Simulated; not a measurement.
Molecular dynamics, with input and output: C₂H₃GaNO (part 1 of 2)

- system: C₂H₃GaNO, multiplicity 2, SMILES [CH3][Ga][N]=C=O
- method: UKS revPBE-d4/6-31G*

The geometry comes from this level: PBE0-D4/def2-TZVP.

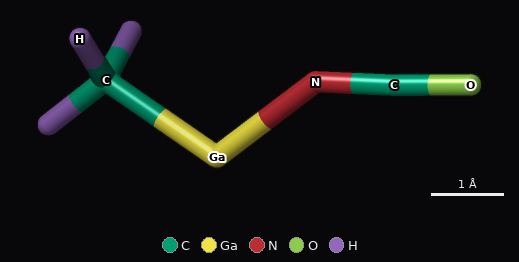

*The structure as given in the input (stick view, seen at a tilt). Sticks mark near contacts.*

Results in brief:

- outcome: finished
- mean temperature over the second half: 521 K
- trajectory: 20 steps, 40 fs
- ensemble: nvt_langevin
- temperature in the input: 500 K
- time step: 2 fs
- potential energy (last step): −58025.5522 eV
- mean-field energy (last step): −58025.0975 eV
- dispersion energy (last step): −0.4547 eV
- ⟨S²⟩ (last step): 0.753
- SCF solution under orbital rotations (last step): stable
- largest force (length of the vector) (last step): 2.391 eV/Å
- dipole moment (last step): 3.66 D
- hardware: 4 threads of Intel Xeon, 15 GiB of memory available, shared host
- wall time: 32 s (CPU time 1.9 min)
- peak memory: 0.21 GiB

Notes:

So short a trajectory is not equilibrated. The logged temperature at the start can lie below the typed one, since it is counted over all degrees of freedom.

The input:
```yaml
crystal:
  periodic: [false, false, false]
  atoms:
    - {symbol: C, position_ang: [-1.277910, -0.932832, 0.768081]}
    - {symbol: Ga, position_ang: [0.663214, -0.606335, 0.454246]}
    - {symbol: N, position_ang: [0.982855, 0.840269, -0.688488]}
    - {symbol: C, position_ang: [1.854991, 1.480186, -1.213228]}
    - {symbol: O, position_ang: [2.664672, 2.132134, -1.746528]}
    - {symbol: H, position_ang: [-1.698389, -0.020037, 1.196414]}
    - {symbol: H, position_ang: [-1.740377, -1.117509, -0.204254]}
    - {symbol: H, position_ang: [-1.449067, -1.775886, 1.433778]}
basis:
  gaussian: {orbitals: "6-31G*"}
magnetization: {spin_polarized: true, initial_magnetization: 1}
hamiltonian: {xc: {name: revPBE}, dispersion: d4}
md: {timestep: 2 fs, n_steps: 20, ensemble: nvt_langevin, temperature: 500, initial_velocities: maxwell_boltzmann, friction: 0.01, seed: 265}
```

Command:
```bash
dft run in.yaml --threads 4 --pin off --events-out ev --progress --plain --max-ram 10444MiB
```

The program's output:
```
Functional definition: revPBE
  name "revPBE"
  cite "Zhang & Yang, Phys. Rev. Lett. 80, 890 (1998) doi:10.1103/PhysRevLett.80.890"
  cite "Perdew, Burke & Ernzerhof, Phys. Rev. Lett. 77, 3865 (1996) doi:10.1103/PhysRevLett.77.3865"
  parameter kappa = 1.245
  parameter beta = 0.06672455060314922
  exchange = pbe_x(kappa = kappa, mu = beta*pi^2/3)
  correlation = pbe_c(beta = beta)
1161 factors; their error is unknown
mean field evaluation 1: about -58011.4894 eV, gradient 5.8e1 eV
mean field evaluation 2: about -57948.7707 eV, gradient 1.2e2 eV
mean field evaluation 4: about -58024.4571 eV, gradient 1.4e1 eV
mean field evaluation 8: about -58025.3030 eV, gradient 3.9e-1 eV
mean field evaluation 16: about -58025.2607 eV, gradient 2.7e-4 eV
mean field -58025.26069588 eV, -2132.3889996392 hartree, gradient 5.4e-5 eV, S^2 0.752421; 0 other end points of the search recorded, 0 dependent functions left out
the calculation of the forces begins
reference -58025.26074533 eV, -2132.3890014567 hartree; 31, 30 occupied and 70, 71 virtual orbitals, 1161 factors
md step     0: t =     0.00 fs  T =   437.5 K  F+E_penalty+E_count = -58025.71923793 eV  E_kin = 0.452410 eV  (31 SCF iters)
these checks for a lower state are left out or cut short: starts, cluster_reference, orbital_swaps, neighbouring_geometries, increment
1161 factors; their error is unknown
mean field -58025.20345966 eV, -2132.3868962468 hartree, gradient 1.6e-5 eV, S^2 0.752434; 0 other end points of the search recorded, 0 dependent functions left out
[... from here on the field's lines of each further geometry are left out, up to the last ...]
md step     1: t =     2.00 fs  T =   405.2 K  F+E_penalty+E_count = -58025.66312574 eV  E_kin = 0.419055 eV  (34 SCF iters, 5 dispersion substeps)
md step     2: t =     4.00 fs  T =   396.8 K  F+E_penalty+E_count = -58025.65740452 eV  E_kin = 0.410308 eV  (34 SCF iters, 5 dispersion substeps)
md step     3: t =     6.00 fs  T =   379.6 K  F+E_penalty+E_count = -58025.57007720 eV  E_kin = 0.392529 eV  (35 SCF iters, 5 dispersion substeps)
md step     4: t =     8.00 fs  T =   312.8 K  F+E_penalty+E_count = -58025.53843682 eV  E_kin = 0.323457 eV  (34 SCF iters, 5 dispersion substeps)
md step     5: t =    10.00 fs  T =   334.6 K  F+E_penalty+E_count = -58025.58276027 eV  E_kin = 0.346013 eV  (34 SCF iters, 5 dispersion substeps)
md step     6: t =    12.00 fs  T =   306.0 K  F+E_penalty+E_count = -58025.58218795 eV  E_kin = 0.316387 eV  (34 SCF iters, 5 dispersion substeps)
md step     7: t =    14.00 fs  T =   367.6 K  F+E_penalty+E_count = -58025.63912316 eV  E_kin = 0.380095 eV  (34 SCF iters, 5 dispersion substeps)
md step     8: t =    16.00 fs  T =   361.9 K  F+E_penalty+E_count = -58025.59269124 eV  E_kin = 0.374233 eV  (35 SCF iters, 5 dispersion substeps)
md step     9: t =    18.00 fs  T =   354.4 K  F+E_penalty+E_count = -58025.59897005 eV  E_kin = 0.366514 eV  (35 SCF iters, 5 dispersion substeps)
md step    10: t =    20.00 fs  T =   498.4 K  F+E_penalty+E_count = -58025.66323668 eV  E_kin = 0.515424 eV  (33 SCF iters, 5 dispersion substeps)
md step    11: t =    22.00 fs  T =   541.5 K  F+E_penalty+E_count = -58025.66904080 eV  E_kin = 0.559988 eV  (34 SCF iters, 5 dispersion substeps)
md step    12: t =    24.00 fs  T =   551.6 K  F+E_penalty+E_count = -58025.70183152 eV  E_kin = 0.570365 eV  (33 SCF iters, 7 dispersion substeps)
md step    13: t =    26.00 fs  T =   587.0 K  F+E_penalty+E_count = -58025.70649327 eV  E_kin = 0.606981 eV  (34 SCF iters, 7 dispersion substeps)
md step    14: t =    28.00 fs  T =   554.0 K  F+E_penalty+E_count = -58025.66719850 eV  E_kin = 0.572879 eV  (35 SCF iters, 7 dispersion substeps)
md step    15: t =    30.00 fs  T =   490.9 K  F+E_penalty+E_count = -58025.61254206 eV  E_kin = 0.507610 eV  (36 SCF iters, 7 dispersion substeps)
md step    16: t =    32.00 fs  T =   453.3 K  F+E_penalty+E_count = -58025.55148306 eV  E_kin = 0.468755 eV  (35 SCF iters, 7 dispersion substeps)
md step    17: t =    34.00 fs  T =   508.9 K  F+E_penalty+E_count = -58025.55346616 eV  E_kin = 0.526219 eV  (35 SCF iters, 7 dispersion substeps)
md step    18: t =    36.00 fs  T =   553.0 K  F+E_penalty+E_count = -58025.58347775 eV  E_kin = 0.571888 eV  (35 SCF iters, 7 dispersion substeps)
md step    19: t =    38.00 fs  T =   486.4 K  F+E_penalty+E_count = -58025.57198335 eV  E_kin = 0.503004 eV  (34 SCF iters, 7 dispersion substeps)
the calculation of the forces begins
reference -58025.09750982 eV, -2132.3830026621 hartree; 31, 30 occupied and 70, 71 virtual orbitals, 1161 factors
1161 factors; their error is unknown
mean field evaluation 192: about -58025.0974 eV, gradient 1.5e-1 eV
mean field -58025.09746073 eV, -2132.3830008582 hartree, gradient 1.2e-5 eV, S^2 0.753451; 1 other end points of the search recorded, 0 dependent functions left out
the calculation of the forces begins
reference -58025.09750982 eV, -2132.3830026621 hartree; 31, 30 occupied and 70, 71 virtual orbitals, 1161 factors
md step    20: t =    40.00 fs  T =   504.6 K  F+E_penalty+E_count = -58025.55215491 eV  E_kin = 0.521765 eV  (34 SCF iters, 7 dispersion substeps)
```

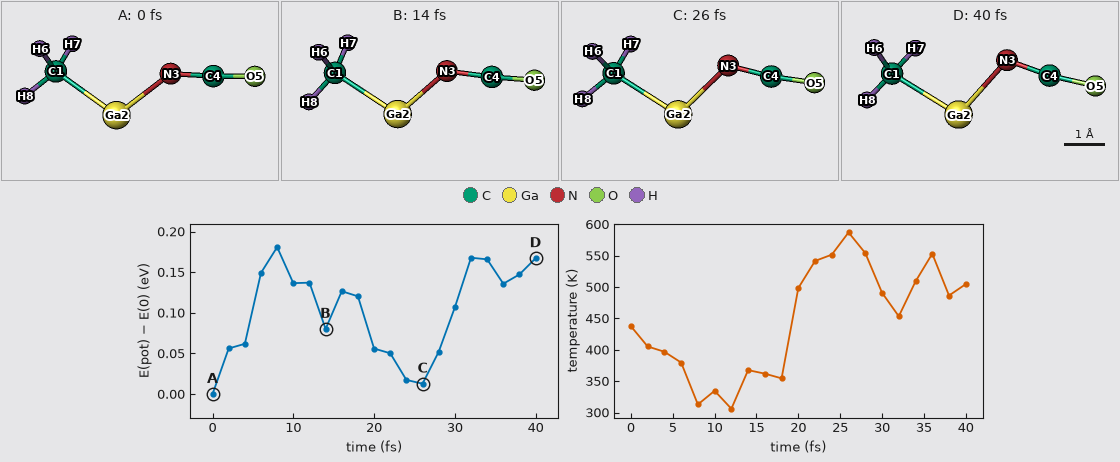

*Frames of the molecular dynamics (ball-and-stick, seen at a tilt) above the curves, on which the letters mark them.*

The trajectory kept here has 21 frames over 40 fs. The temperature starts at 438 K, ranges from 306 to 587 K and averages 521 K over the second half. The potential energy ends 0.167 eV above its first value. After an unweighted best fit of the last frame on the first, the root-mean-square displacement is 0.20 Å, and N3 has moved furthest (0.37 Å).

```
Total energy: -58025.55220399 eV, -2132.3997123648 hartree
Atom 0 at    -1.221301    -1.084993     0.660478 Å, force     0.566136     1.028192    -1.873776 eV/Å
Atom 1 at     0.756928    -0.391137     0.460175 Å, force    -0.583355     0.438178    -0.312879 eV/Å
Atom 2 at     0.776997     0.991512    -1.000361 Å, force    -0.308473    -0.407700     1.124367 eV/Å
Atom 3 at     1.854367     1.497209    -1.314665 Å, force     1.745985     0.000884    -1.633562 eV/Å
Atom 4 at     2.886715     1.888502    -1.819416 Å, force    -1.314715    -0.068965     1.002979 eV/Å
Atom 5 at    -1.913948    -0.213725     0.775640 Å, force     0.379543    -0.598271     0.217481 eV/Å
Atom 6 at    -1.303037    -1.493260    -0.383779 Å, force    -0.193101     0.199685     0.479642 eV/Å
Atom 7 at    -1.271614    -1.893060     1.353652 Å, force    -0.292020    -0.592002     0.995748 eV/Å
Dipole moment:    -0.386287    -0.473398     0.454601 e Å
```

Trajectory as extended XYZ (Å, eV, eV/Å), 21 frames, from step=0 to step=20:
```
8
Properties=species:S:1:pos:R:3:forces:R:3 step=0 time_fs=0.0 energy=-58025.71924 temperature=437.5
C    -1.2779   -0.9328    0.7681   -0.0329   0.0254  -0.0183
Ga    0.6632   -0.6063    0.4542    0.2930  -0.3455   0.2620
N     0.9829    0.8403   -0.6885   -1.6622  -0.8342   0.7009
C     1.8550    1.4802   -1.2132   -0.0465  -0.2383   0.1842
O     2.6647    2.1321   -1.7465    1.7649   1.4538  -1.1855
H    -1.6984   -0.0200    1.1964   -0.1330   0.3150   0.1547
H    -1.7404   -1.1175   -0.2043   -0.1480  -0.0709  -0.3384
H    -1.4491   -1.7759    1.4338   -0.0353  -0.3054   0.2403
8
Properties=species:S:1:pos:R:3:forces:R:3 step=1 time_fs=2.0 energy=-58025.66313 temperature=405.2
C    -1.2787   -0.9518    0.7588    0.6474   0.6062   0.6052
Ga    0.6644   -0.5947    0.4540    0.2100  -0.5287   0.4076
N     0.9715    0.8373   -0.6880   -1.3969  -0.5182   0.3789
C     1.8558    1.4628   -1.2179   -0.3617  -0.3677   0.4048
O     2.6688    2.1153   -1.7418    1.8720   1.4692  -1.2587
H    -1.6788   -0.0522    1.2169   -0.2262   0.6753   0.0733
H    -1.7410   -1.1210   -0.1903   -0.5692  -0.3665  -0.9174
H    -1.4040   -1.7354    1.4808   -0.1753  -0.9694   0.3063
8
Properties=species:S:1:pos:R:3:forces:R:3 step=2 time_fs=4.0 energy=-58025.65740 temperature=396.8
C    -1.2741   -0.9689    0.7492    0.1942   0.6407   1.1855
Ga    0.6658   -0.5830    0.4533    0.1151  -0.7823   0.5960
N     0.9566    0.8329   -0.6864   -1.0306  -0.0880  -0.0445
C     1.8530    1.4444   -1.2208    0.1776   0.2020   0.0754
O     2.6789    2.1042   -1.7403    1.0489   0.7465  -0.7422
H    -1.6662   -0.0597    1.2485   -0.0037   0.1834  -0.3774
H    -1.7641   -1.1256   -0.2096   -0.3145  -0.3728  -0.1683
H    -1.3656   -1.7320    1.5352   -0.1870  -0.5295  -0.5244
8
Properties=species:S:1:pos:R:3:forces:R:3 step=3 time_fs=6.0 energy=-58025.57008 temperature=379.6
C    -1.2669   -0.9828    0.7406   -0.5221   0.4995   1.0215
Ga    0.6683   -0.5709    0.4519    0.0006  -1.0832   0.8242
N     0.9389    0.8283   -0.6841   -0.5699   0.4539  -0.5560
C     1.8471    1.4278   -1.2231    0.9330   0.9183  -0.3683
O     2.6916    2.0944   -1.7411   -0.0731  -0.1807  -0.0671
H    -1.6636   -0.0676    1.2690    0.1709  -0.2101  -0.6908
H    -1.7964   -1.1286   -0.2482    0.3027  -0.2797   1.0547
H    -1.3323   -1.7434    1.5690   -0.2420  -0.1179  -1.2184
8
Properties=species:S:1:pos:R:3:forces:R:3 step=4 time_fs=8.0 energy=-58025.53844 temperature=312.8
C    -1.2608   -0.9949    0.7351   -0.4929   0.4324   0.7956
Ga    0.6721   -0.5592    0.4505   -0.0943  -1.3511   1.0301
N     0.9217    0.8263   -0.6843   -0.0065   1.0410  -1.0987
C     1.8434    1.4161   -1.2275    1.3081   1.3058  -0.5695
O     2.7055    2.0848   -1.7451   -0.9467  -0.8704   0.4369
H    -1.6649   -0.0861    1.2558    0.1303  -0.0917  -0.5425
H    -1.8029   -1.1370   -0.2518    0.4109  -0.3250   1.1173
H    -1.3059   -1.7573    1.5602   -0.3090  -0.1410  -1.1692
```
